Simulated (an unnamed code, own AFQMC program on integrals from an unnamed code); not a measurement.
**CHB (singlet): AFQMC on the coupled-cluster ladder at distance B1–C2 = 3.074 Å, 6-31G**

How near does AFQMC come to the top of the ladder for CHB (singlet)?

Computed with the unnamed code, Gaussian basis, and an in-house AFQMC program on its integrals; all values are calculated. Level: 6-31G, frozen cores.

The runs, in order: Full CI; PBE (unrestricted); CCSD(T) on RHF; r2SCAN (unrestricted); Full CI; PBE0 (unrestricted); B3LYP (unrestricted); wB97M-V (unrestricted); B2PLYP (unrestricted); CCSDT(Q) on RHF; CCSDTQ on RHF; Phaseless AFQMC, CISD trial on RHF; Free-projection AFQMC, CISD trial on RHF; Phaseless AFQMC, CID trial on RHF; UHF; CCSD(T) on UHF; Full CI in the symmetry of the determinant; CCSDT(Q) on UHF; CCSDTQ on UHF; Phaseless AFQMC, CISD trial on UHF; Free-projection AFQMC, CISD trial on UHF.

5 further runs of the same task are left out: 5 that didn't finish.

### Step 1. The system

The geometry derives from a PBE0/def2-TZVP stationary point (not a proven minimum). One bond is set to the value named and the two fragments are kept rigid.

3 atoms, charge 0, spin multiplicity 1.

Atoms are counted from 1 here; the program's logs count them from 0.

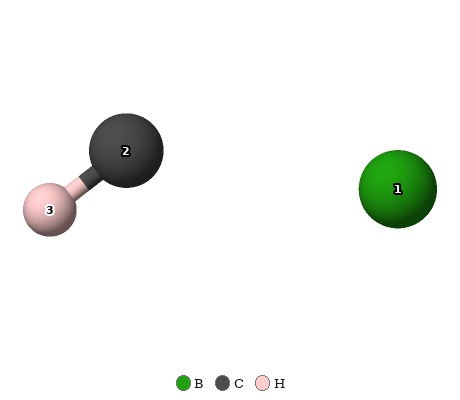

The geometry (boron green, carbon dark grey, hydrogen pink); atoms are numbered from 1 in the order of the file.

Coordinates:

```xyz
3
charge 0, multiplicity 1
B     0.0000    0.0854    2.3137
C     0.0000   -0.3711   -0.7262
H     0.0000    0.2858   -1.5874
```

### Step 2. Full CI

Contents of in.yaml:

```yaml
crystal:
  periodic: [false, false, false]
  atoms:
    - {symbol: B, position_ang: [0.000000, 0.085370, 2.313682]}
    - {symbol: C, position_ang: [0.000000, -0.371138, -0.726232]}
    - {symbol: H, position_ang: [0.000000, 0.285768, -1.587449]}
basis:
  gaussian: {orbitals: 6-31G}
correlation: {method: fci, electrons: outside_noble_gas}
```

On the command line:

```sh
> dft run in.yaml --threads 1 --pin off --events-out ev --progress --plain --max-ram 24576MiB --backend cuda --devices 0, --max-vram 18GiB
```

Output, cut to the lines that bear on the results:

```text
Functional definition: HF
  name "HF"
  cite "Fock, Z. Phys. 61, 126 (1930) doi:10.1007/BF01340294"
  parent pbe
[...]
445 factors; integrals over basis functions are off by at most 7.2e-8 eV
[...]
mean field -1705.59213478 eV, -62.6793548613 hartree, gradient 1.6e-6 eV, S^2 0.000000; 6 other end points of the search recorded, 0 dependent functions left out; unrestricted orbitals would lower it
[...]
determinant -1705.59213478 eV, -62.6793548613 hartree, with singles and doubles -1710.83135932 eV, -62.8718928120 hartree
determinant -1704.51343213 eV, -62.6397132700 hartree, with singles and doubles -1709.93458711 eV, -62.8389370411 hartree
unrestricted determinant -1708.24550511 eV, -62.7768644224 hartree, S^2 1.3186
2 core orbitals not correlated: weight in the atoms' cores, before any rotation towards them, 1.000 or more for the frozen orbitals, at most 0.000 for the correlated occupied ones
reference -1705.59213478 eV, -62.6793548613 hartree; 4, 4 occupied and 14, 14 virtual orbitals, 445 factors
state -1711.15468351 eV, -62.8837747567 hartree
Total energy: -1711.15468351 eV, -62.8837747567 hartree
```

Run time: 11 s. Hardware: 1 × NVIDIA H100 80GB HBM3 with 1 thread of AMD EPYC 7R13 (Zen 3), shared host; peak host memory 1.6 GiB.

From the report: 4,682,448 determinants, symmetry A'.

### Step 3. PBE (unrestricted)

Changes to in.yaml since step 2:

```diff
@@ -8,2 +8,4 @@
   gaussian: {orbitals: 6-31G}
-correlation: {method: fci, electrons: outside_noble_gas}
+magnetization: {spin_polarized: true, initial_magnetization: 0}
+hamiltonian: {xc: {name: PBE}}
+output: {orbitals: {seedname: orbitals}}
```

On the command line:

```sh
> dft run in.yaml --threads 1 --pin off --events-out ev --progress --plain --max-ram 8192MiB --backend cpu
```

Output, cut to the lines that bear on the results:

```text
Functional definition: PBE
  name "PBE"
  cite "Perdew, Burke & Ernzerhof, Phys. Rev. Lett. 77, 3865 (1996) doi:10.1103/PhysRevLett.77.3865"
  parent pbe
[...]
285 factors; integrals over basis functions are off by at most 3.0e-4 eV
[...]
mean field -1715.09135041 eV, -63.0284445969 hartree, gradient 5.6e-6 eV, S^2 1.003478; 22 other end points of the search recorded, 0 dependent functions left out
reference -1715.09137686 eV, -63.0284455689 hartree; 6, 6 occupied and 14, 14 virtual orbitals, 285 factors
Total energy: -1715.09137686 eV, -63.0284455689 hartree
```

It took 4.3 s on 1 thread of AMD EPYC 7R13 (Zen 3), shared host; peak memory 1.6 GiB.

From the report: ⟨S²⟩ of the determinant 1.003 (pure singlet: 0.00). The determinant is far from a pure spin state, so its energy mixes those of several spin states (harmless only where they are near-degenerate, as at dissociation).

### Step 4. CCSD(T) on RHF

Changes to in.yaml since step 3:

```diff
@@ -8,4 +8,3 @@
   gaussian: {orbitals: 6-31G}
-magnetization: {spin_polarized: true, initial_magnetization: 0}
-hamiltonian: {xc: {name: PBE}}
-output: {orbitals: {seedname: orbitals}}
+magnetization: {spin_polarized: false}
+correlation: {method: ccsd_t, electrons: outside_noble_gas, hamiltonian_folder: ham}
```

On the command line:

```sh
> dft run in.yaml --threads 1 --pin off --events-out ev --progress --plain --max-ram 24576MiB --backend cuda --devices 0, --max-vram 18GiB
```

Output, cut to the lines that bear on the results:

```text
Functional definition: HF
  name "HF"
  cite "Fock, Z. Phys. 61, 126 (1930) doi:10.1007/BF01340294"
  parent pbe
[...]
285 factors; integrals over basis functions are off by at most 3.0e-4 eV
[...]
mean field -1705.59217831 eV, -62.6793564611 hartree, gradient 1.7e-6 eV, S^2 0.000000; 6 other end points of the search recorded, 0 dependent functions left out; unrestricted orbitals would lower it
[...]
reference -1705.59217831 eV, -62.6793564611 hartree; 4, 4 occupied and 14, 14 virtual orbitals, 285 factors
second order -3.48529214 eV of doubles, -0.00000000 eV of singles
cycle   1  -5.26570472 eV  change    8.3e-7 eV  update   6.3e-6
[...]
cycle   5  -5.26571610 eV  change   -3.8e-6 eV  update   3.0e-6
perturbative correction -0.30354823 eV, -0.0111551917 hartree
Total energy: -1711.16144264 eV, -62.8840231502 hartree
```

Run time: 7 s. Hardware: 1 × NVIDIA H100 80GB HBM3 with 1 thread of AMD EPYC 7R13 (Zen 3), shared host; peak host memory 1.6 GiB.

From the report: correlation -5.5693 eV; T1 0.087; largest double amplitude 0.44.

This run also writes the integrals to the folder ham.

### Step 5. r2SCAN (unrestricted)

Changes to in.yaml since step 4:

```diff
@@ -8,3 +8,3 @@
   gaussian: {orbitals: 6-31G}
-magnetization: {spin_polarized: false}
-correlation: {method: ccsd_t, electrons: outside_noble_gas, hamiltonian_folder: ham}
+magnetization: {spin_polarized: true, initial_magnetization: 0}
+hamiltonian: {xc: {name: r2SCAN}}
```

On the command line:

```sh
> dft run in.yaml --threads 1 --pin off --events-out ev --progress --plain --max-ram 8192MiB --backend cpu
```

Output, cut to the lines that bear on the results:

```text
Functional definition: r2SCAN
  name "r2SCAN"
  cite "Furness, Kaplan, Ning, Perdew & Sun, J. Phys. Chem. Lett. 11, 8208 (2020) doi:10.1021/acs.jpclett.0c02405"
  cite "Furness, Kaplan, Ning, Perdew & Sun, J. Phys. Chem. Lett. 11, 9248 (2020) doi:10.1021/acs.jpclett.0c03077"
  parent r2scan
[...]
285 factors; integrals over basis functions are off by at most 3.0e-4 eV
[...]
mean field -1716.48985954 eV, -63.0798388595 hartree, gradient 3.4e-7 eV, S^2 1.144801; 16 other end points of the search recorded, 0 dependent functions left out
reference -1716.48986632 eV, -63.0798391085 hartree; 6, 6 occupied and 14, 14 virtual orbitals, 285 factors
Total energy: -1716.48986632 eV, -63.0798391085 hartree
```

Run time: 7 s. Hardware: 1 thread of AMD EPYC 7R13 (Zen 3), shared host; peak memory 1.6 GiB.

From the report: ⟨S²⟩ of the determinant 1.145 (pure singlet: 0.00). The determinant is far from a pure spin state, so its energy mixes those of several spin states (harmless only where they are near-degenerate, as at dissociation).

### Step 6. Full CI

Contents of in.yaml:

```yaml
hamiltonian:
  integrals:
    folder: ../ham
correlation: {method: fci}
```

On the command line:

```sh
> dft run in.yaml --threads 1 --pin off --events-out ev --progress --plain --max-ram 24576MiB --backend cuda --devices 0, --max-vram 18GiB
```

Output:

```text
Functional definition: HF
  name "HF"
  cite "Fock, Z. Phys. 61, 126 (1930) doi:10.1007/BF01340294"
  parent pbe
  exchange = exact_x
  correlation = 0
reference -1705.59217831 eV, -62.6793564611 hartree; 4, 4 occupied and 14, 14 virtual orbitals, 285 factors
state -1711.15469370 eV, -62.8837751311 hartree
Total energy: -1711.15469370 eV, -62.8837751311 hartree
```

Run time: 4.3 s. Hardware: 1 × NVIDIA H100 80GB HBM3 with 1 thread of AMD EPYC 7R13 (Zen 3), shared host; peak host memory 1.6 GiB.

From the report: 4,682,448 determinants.

### Step 7. PBE0 (unrestricted)

Contents of in.yaml:

```yaml
crystal:
  periodic: [false, false, false]
  atoms:
    - {symbol: B, position_ang: [0.000000, 0.085370, 2.313682]}
    - {symbol: C, position_ang: [0.000000, -0.371138, -0.726232]}
    - {symbol: H, position_ang: [0.000000, 0.285768, -1.587449]}
basis:
  gaussian: {orbitals: 6-31G}
magnetization: {spin_polarized: true, initial_magnetization: 0}
hamiltonian: {xc: {name: PBE0}}
output: {orbitals: {seedname: orbitals}}
```

On the command line:

```sh
> dft run in.yaml --threads 1 --pin off --events-out ev --progress --plain --max-ram 8192MiB --backend cpu
```

Output, cut to the lines that bear on the results:

```text
Functional definition: PBE0
  name "PBE0"
  cite "Adamo & Barone, J. Chem. Phys. 110, 6158 (1999) doi:10.1063/1.478522"
  cite "Perdew, Burke & Ernzerhof, Phys. Rev. Lett. 77, 3865 (1996) doi:10.1103/PhysRevLett.77.3865"
  parent pbe
[...]
285 factors; integrals over basis functions are off by at most 3.0e-4 eV
[...]
mean field -1715.24556196 eV, -63.0341117667 hartree, gradient 6.3e-6 eV, S^2 1.142806; 9 other end points of the search recorded, 0 dependent functions left out
reference -1715.24558026 eV, -63.0341124395 hartree; 6, 6 occupied and 14, 14 virtual orbitals, 285 factors
Total energy: -1715.24558026 eV, -63.0341124395 hartree
```

It took 1.6 s on 1 thread of AMD EPYC 7R13 (Zen 3), shared host; peak memory 1.6 GiB.

From the report: ⟨S²⟩ of the determinant 1.143 (pure singlet: 0.00). The determinant is far from a pure spin state, so its energy mixes those of several spin states (harmless only where they are near-degenerate, as at dissociation).

### Step 8. B3LYP (unrestricted)

Changes to in.yaml since step 7:

```diff
@@ -9,3 +9,2 @@
 magnetization: {spin_polarized: true, initial_magnetization: 0}
-hamiltonian: {xc: {name: PBE0}}
-output: {orbitals: {seedname: orbitals}}
+hamiltonian: {xc: {name: B3LYP}}
```

Same command.

Output, cut to the lines that bear on the results:

```text
Functional definition: B3LYP
  name "B3LYP"
  cite "Stephens, Devlin, Chabalowski & Frisch, J. Phys. Chem. 98, 11623 (1994) doi:10.1021/j100096a001"
  cite "Becke, Phys. Rev. A 38, 3098 (1988) doi:10.1103/PhysRevA.38.3098"
  cite "Lee, Yang & Parr, Phys. Rev. B 37, 785 (1988) doi:10.1103/PhysRevB.37.785"
  cite "Vosko, Wilk & Nusair, Can. J. Phys. 58, 1200 (1980) doi:10.1139/p80-159"
[...]
285 factors; integrals over basis functions are off by at most 3.0e-4 eV
[...]
mean field -1718.01972641 eV, -63.1360604299 hartree, gradient 3.6e-6 eV, S^2 1.085345; 9 other end points of the search recorded, 0 dependent functions left out
reference -1718.01991812 eV, -63.1360674751 hartree; 6, 6 occupied and 14, 14 virtual orbitals, 285 factors
Total energy: -1718.01991812 eV, -63.1360674751 hartree
```

Wall time 1.7 s (1 thread of AMD EPYC 7R13 (Zen 3), shared host); peak memory 1.6 GiB.

From the report: ⟨S²⟩ of the determinant 1.085 (pure singlet: 0.00). The determinant is far from a pure spin state, so its energy mixes those of several spin states (harmless only where they are near-degenerate, as at dissociation).

### Step 9. wB97M-V (unrestricted)

Changes to in.yaml since step 8:

```diff
@@ -9,2 +9,3 @@
 magnetization: {spin_polarized: true, initial_magnetization: 0}
-hamiltonian: {xc: {name: B3LYP}}
+hamiltonian: {xc: {name: wB97M-V}}
+output: {orbitals: {seedname: orbitals}}
```

Same command.

Output, cut to the lines that bear on the results:

```text
Functional definition: wB97M-V
  name "wB97M-V"
  cite "Mardirossian & Head-Gordon, J. Chem. Phys. 144, 214110 (2016) doi:10.1063/1.4952647"
  cite "Becke, J. Chem. Phys. 107, 8554 (1997) doi:10.1063/1.475007"
  cite "Vydrov & Van Voorhis, J. Chem. Phys. 133, 244103 (2010) doi:10.1063/1.3521275"
  # Of w^i u^j: cxij and so on, Table III.
[...]
  gx(w, u) = 1 - cx + cx01*u + cx10*w
[...]
285 factors; integrals over basis functions are off by at most 3.0e-4 eV
91 factors; integrals over basis functions are off by at most 1.1e-5 eV
[...]
mean field -1716.81763569 eV, -63.0918844109 hartree, gradient 1.4e-6 eV, S^2 1.035600; 8 other end points of the search recorded, 0 dependent functions left out
reference -1716.81766165 eV, -63.0918853649 hartree; 6, 6 occupied and 14, 14 virtual orbitals, 285 factors
Total energy: -1716.81766165 eV, -63.0918853649 hartree
```

It took 5.5 s on 1 thread of AMD EPYC 7R13 (Zen 3), shared host; peak memory 1.6 GiB.

From the report: ⟨S²⟩ of the determinant 1.036 (pure singlet: 0.00). The determinant is far from a pure spin state, so its energy mixes those of several spin states (harmless only where they are near-degenerate, as at dissociation).

### Step 10. B2PLYP (unrestricted)

Changes to in.yaml since step 9:

```diff
@@ -9,3 +9,3 @@
 magnetization: {spin_polarized: true, initial_magnetization: 0}
-hamiltonian: {xc: {name: wB97M-V}}
-output: {orbitals: {seedname: orbitals}}
+hamiltonian: {xc: {name: B2PLYP}}
+correlation: {electrons: outside_noble_gas}
```

Launched as before.

Output, cut to the lines that bear on the results:

```text
Functional definition: B2PLYP
  name "B2PLYP"
  cite "Grimme, J. Chem. Phys. 124, 034108 (2006) doi:10.1063/1.2148954"
  cite "Becke, Phys. Rev. A 38, 3098 (1988) doi:10.1103/PhysRevA.38.3098"
  cite "Lee, Yang & Parr, Phys. Rev. B 37, 785 (1988) doi:10.1103/PhysRevB.37.785"
[...]
285 factors; integrals over basis functions are off by at most 3.0e-4 eV
[...]
mean field -1714.64541919 eV, -63.0120569267 hartree, gradient 1.3e-6 eV, S^2 1.180848; 11 other end points of the search recorded, 0 dependent functions left out
2 core orbitals not correlated: weight in the atoms' cores, before any rotation towards them, 1.000 or more for the frozen orbitals, at most 0.000 for the correlated occupied ones
reference -1714.64553878 eV, -63.0120613216 hartree; 4, 4 occupied and 14, 14 virtual orbitals, 285 factors
second order -2.45640100 eV of doubles, -0.00000000 eV of singles
Total energy: -1715.30876705 eV, -63.0364345109 hartree
```

It took 2.2 s on 1 thread of AMD EPYC 7R13 (Zen 3), shared host; peak memory 1.6 GiB.

From the report: ⟨S²⟩ of the determinant 1.181 (pure singlet: 0.00). The determinant is far from a pure spin state, so its energy mixes those of several spin states (harmless only where they are near-degenerate, as at dissociation).

### Step 11. CCSDT(Q) on RHF

Changes to in.yaml since step 10:

```diff
@@ -8,4 +8,3 @@
   gaussian: {orbitals: 6-31G}
-magnetization: {spin_polarized: true, initial_magnetization: 0}
-hamiltonian: {xc: {name: B2PLYP}}
-correlation: {electrons: outside_noble_gas}
+magnetization: {spin_polarized: false}
+correlation: {method: ccsdt_q, electrons: outside_noble_gas}
```

On the command line:

```sh
> dft run in.yaml --threads 1 --pin off --events-out ev --progress --plain --max-ram 24576MiB --backend cuda --devices 0, --max-vram 18GiB
```

Output, cut to the lines that bear on the results:

```text
Functional definition: HF
  name "HF"
  cite "Fock, Z. Phys. 61, 126 (1930) doi:10.1007/BF01340294"
  parent pbe
[...]
445 factors; integrals over basis functions are off by at most 7.2e-8 eV
[...]
mean field -1705.59213478 eV, -62.6793548613 hartree, gradient 1.6e-6 eV, S^2 0.000000; 6 other end points of the search recorded, 0 dependent functions left out; unrestricted orbitals would lower it
[...]
reference -1705.59213478 eV, -62.6793548613 hartree; 4, 4 occupied and 14, 14 virtual orbitals, 445 factors
second order -3.48534189 eV of doubles, -0.00000000 eV of singles
cycle   1  -4.22953004 eV  change   -7.4e-1 eV  update   1.7e-1
[...]
cycle  49  -5.53274191 eV  change   -6.3e-7 eV  update   7.4e-7
perturbative correction -0.04609731 eV, -0.0016940449 hartree
WARN: these amplitudes may be one of several solutions (largest doubles amplitude 0.72, level shift 0.00 eV)
Total energy: -1711.17097400 eV, -62.8843734210 hartree
```

It took 14 s on 1 × NVIDIA H100 80GB HBM3 with 1 thread of AMD EPYC 7R13 (Zen 3), shared host; peak host memory 1.6 GiB.

From the report: correlation -5.5788 eV; T1 0.160; largest double amplitude 0.72. The report flags that the cluster equations may have other roots.

### Step 12. CCSDTQ on RHF

Changes to in.yaml since step 11:

```diff
@@ -9,2 +9,2 @@
 magnetization: {spin_polarized: false}
-correlation: {method: ccsdt_q, electrons: outside_noble_gas}
+correlation: {method: ccsdtq, electrons: outside_noble_gas}
```

Launched as before.

Output, cut to the lines that bear on the results:

```text
Functional definition: HF
  name "HF"
  cite "Fock, Z. Phys. 61, 126 (1930) doi:10.1007/BF01340294"
  parent pbe
[...]
445 factors; integrals over basis functions are off by at most 7.2e-8 eV
[...]
mean field -1705.59213478 eV, -62.6793548613 hartree, gradient 1.6e-6 eV, S^2 0.000000; 6 other end points of the search recorded, 0 dependent functions left out; unrestricted orbitals would lower it
[...]
reference -1705.59213478 eV, -62.6793548613 hartree; 4, 4 occupied and 14, 14 virtual orbitals, 445 factors
second order -3.48534189 eV of doubles, -0.00000000 eV of singles
cycle   1  -4.22952843 eV  change   -7.4e-1 eV  update   1.7e-1
[...]
cycle   5  -5.56105251 eV  change    6.6e-7 eV  update   4.7e-7
WARN: these amplitudes may be one of several solutions (largest doubles amplitude 0.73, level shift 0.00 eV)
Total energy: -1711.15318729 eV, -62.8837197715 hartree
```

It took 22 s on 1 × NVIDIA H100 80GB HBM3 with 1 thread of AMD EPYC 7R13 (Zen 3), shared host; peak host memory 1.6 GiB.

From the report: correlation -5.5611 eV; T1 0.162; largest double amplitude 0.73. The report flags that the cluster equations may have other roots.

[end of part 1 of 3]
